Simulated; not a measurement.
# ZnSe (F-43m): check of PAW against all-electron LAPW

How well does PAW follow the all-electron answer for ZnSe (F-43m)? The task is a check of PAW against all-electron LAPW, for ZnSe (F-43m).

Computed with the Python package of the program. The levels of theory stand in the script.

### Step 1. The system

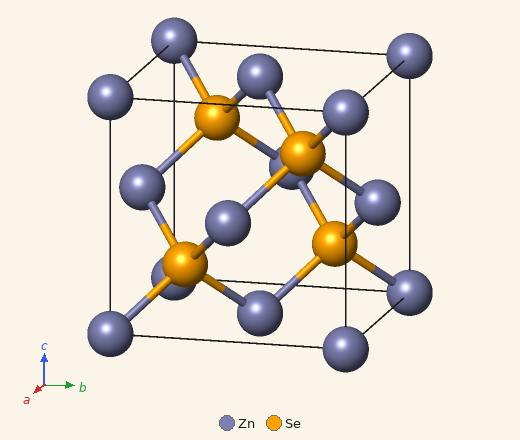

The starting structure, viewed slightly off an axis; zinc blue, selenium orange. The cell is the conventional one. Atoms on cell faces are repeated.

The script holds or builds the structure itself.

### Step 2. Script

znse.py

```python
# -*- coding: utf-8 -*-
"""PAW against all-electron LAPW for ZnSe."""

import dft as az
import numpy as np
import pandas as pd


def count_gap(report):
    # lowest empty less highest filled band, counting bands; zero where they overlap
    return max(report.get("gap_by_band_count_ev") or 0.0, 0.0)

system = (
    az.Lattice.fcc(5.6676)
    .space_group(216)
    .atom("Zn", (0.0, 0.0, 0.0))
    .atom("Se", (0.25, 0.25, 0.75))
    .primitive()
)

calc = (
    system.calculation()
    .occupations("Fixed")
    .scf(tolerance=1e-09)
    .functional("pbesol")
    .kpoints(6)
    .stress()
    .forces()
    .band_table()
)
variants = {
    "PAW": calc.pseudopotentials("paw"),
    "LAPW": calc.pseudopotentials("all_electron", lapw=True),
}
# totals differ by the cores that each treatment holds, so compare what does not depend on them
rows = []
for label, variant in variants.items():
    data = variant.run(threads=1).report
    levels = np.array(data["eigenvalues_ev"][0]) - data["fermi_energy_ev"]
    print(label, "levels at the first k-point near E_F:", np.round(levels[np.abs(levels) < 5], 3))
    rows.append((label, data["n_electrons"], np.trace(data["stress_gpa"]) / 3, count_gap(data)))
print(pd.DataFrame(rows, columns=["treatment", "electrons in bands", "P GPa", "gap by band count eV"]).round(4).to_string(index=False))
```

### Step 3. The run

Run with:

```sh
$ python znse.py
```

Log:

```text
DeckWarning: basis.ecutwfc = 420 eV, auto-derived from the records' recommended cutoffs: set by Zn (normal level)
DeckWarning: output.stress: scf.convergence.dr2_threshold = 1e-9 eV is looser than the 2e-10 eV advised for a printed stress (1e-10 eV for each atom of the cell: 2). What an SCF threshold leaves in a stress goes as its square root, and in the free energy as the threshold itself, and one threshold admits the most on a small cell: of the crystals measured, under no hybrid functional and no lock of the moments, on runs that ended without the residual-converged pass, on stresses that held no estimate of that error, the worst erred by over 100 MPa in a component at 1e-7 eV an atom and by under 5 at 1e-10. Set scf.convergence.dr2_threshold to 2e-10 eV or tighter. The threshold is an SCF's pass [...]
PAW levels at the first k-point near E_F: [-0.    -0.     0.     1.166]
LAPW levels at the first k-point near E_F: [-0.    -0.     0.     1.168]
treatment  electrons in bands   P GPa  gap by band count eV
      PAW                28.0 -1.1096                1.1656
     LAPW                44.0 -1.0941                1.1683
```

(Warnings from the package without file and line, shortened.)

Run time: 15 s. Hardware: 1 thread of Arm Neoverse V2, shared host; peak memory 0.49 GiB.

### Step 4. The engine's runs

One row for each of the 2 runs:

| run | potentials | energy (eV/atom) | pressure (GPa) | gap on the mesh (eV) | SCF cycles | CPU time (s) |
| --- | --- | --- | --- | --- | --- | --- |
| 1 | paw | -4353.2229 | -1.11 | 1.17 | 7 | 1.3 |
| 2 | all_electron | -57458.5288 | -1.09 | 1.17 | 8 | 13 |

Totals hang on method, basis and potentials, so only like runs compare.

### Step 5. Results

```
              quantity     value
         runs compared         2
difference in pressure  0.02 GPa
     difference in gap  0.003 eV
```

What this shows: PAW gives -1.110 GPa and LAPW -1.094 GPa, 0.016 GPa apart. They took 1.3 and 13.0 s of processor time. Notes:
- The computed bands are complete only to about 5.7 eV above the Fermi level.
- Gaps and levels are Kohn-Sham values on a finite set of k-points, without spin-orbit coupling.
- Pressure is positive in compression; the treatments may keep other shells as core, so totals and counts of electrons can differ.
